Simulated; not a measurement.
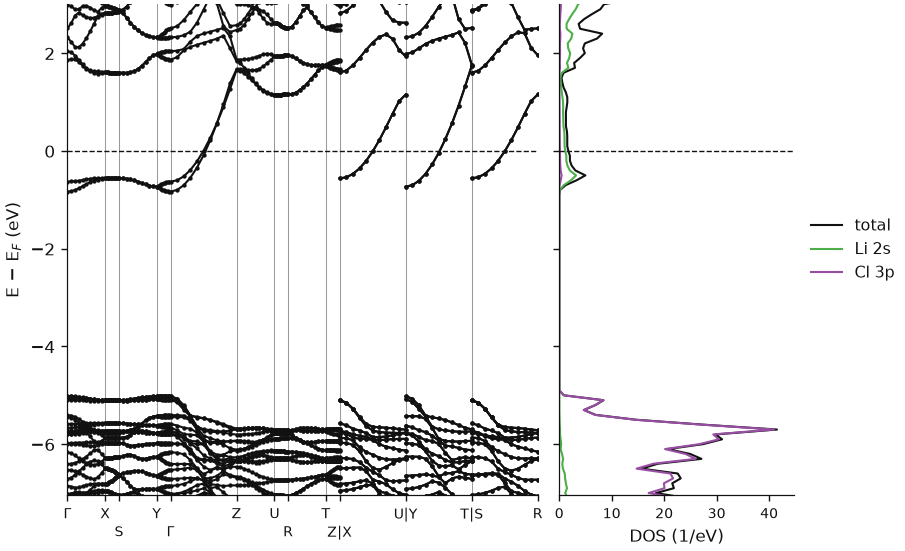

Band structure and density of states. Energies are counted from the Fermi level. The partial curves are projected on Löwdin-orthogonalised atomic shells; they sum to less than the total at higher energies, where shells without a projector contribute.

**Which Bravais lattice do the labels of the path belong to?**

A primitive orthorhombic lattice: the path Γ–X–S–Y–Γ–Z–U–R–T–Z|X–U|Y–T|S–R runs through the special points of its Brillouin zone.

System: Li5Cl4, space group Pbam (No. 55), 18 atoms in the cell.

```yaml
crystal:
  lattice:
    - [6.24883, 0.00000, 0.00000]
    - [0.00000, 17.21342, 0.00000]
    - [0.00000, 0.00000, 3.58080]
  atoms:
    - { symbol: Li, position: [0.58319, 0.68635, 0.00000] }
    - { symbol: Li, position: [0.08319, 0.81365, 0.00000] }
    - { symbol: Li, position: [0.55773, 0.90065, 0.50000] }
    - { symbol: Li, position: [0.05773, 0.59935, 0.50000] }
    - { symbol: Li, position: [0.41681, 0.31365, 0.00000] }
    - { symbol: Li, position: [0.91681, 0.18635, 0.00000] }
    - { symbol: Li, position: [0.44227, 0.09935, 0.50000] }
    - { symbol: Li, position: [0.94227, 0.40065, 0.50000] }
    - { symbol: Li, position: [0.00000, 0.00000, 0.00000] }
    - { symbol: Li, position: [0.50000, 0.50000, 0.00000] }
    - { symbol: Cl, position: [0.45917, 0.81486, 0.00000] }
    - { symbol: Cl, position: [0.95917, 0.68514, 0.00000] }
    - { symbol: Cl, position: [0.45677, 0.60387, 0.50000] }
    - { symbol: Cl, position: [0.95677, 0.89613, 0.50000] }
    - { symbol: Cl, position: [0.54083, 0.18514, 0.00000] }
    - { symbol: Cl, position: [0.04083, 0.31486, 0.00000] }
    - { symbol: Cl, position: [0.54323, 0.39613, 0.50000] }
    - { symbol: Cl, position: [0.04323, 0.10387, 0.50000] }
```

DFT r2SCAN, scalar-relativistic, plane waves, PAW, no spin polarisation, 6×4×10 k mesh, 500 eV cutoff.

**Is there a gap at the Fermi level?**

A metal: 2 bands cross the Fermi level along this path.

**Where is the tallest peak in the window, and which states make it?**

The tallest peak in the window is at −5.7 eV; by projected weight it is Cl 3p almost alone.

**Which levels at S lie nearest to the Fermi level?**

At S the nearest levels lie 0.56 eV below and 1.60 eV above the Fermi level.

The structure is an invented one, so it need not be a known or stable phase.

Run time: the r2SCAN single point behind this (18 atoms in its input) needed 30 min of wall time on one thread of Arm Neoverse N1, with a peak memory of 2.4 GiB. The command was `dft run input.yaml --threads 1 --pin off --max-ram 2560MiB --backend cpu --events-out ev --progress --plain --runs-dir out`. The host was shared, so the time is rough. The program was a development build.
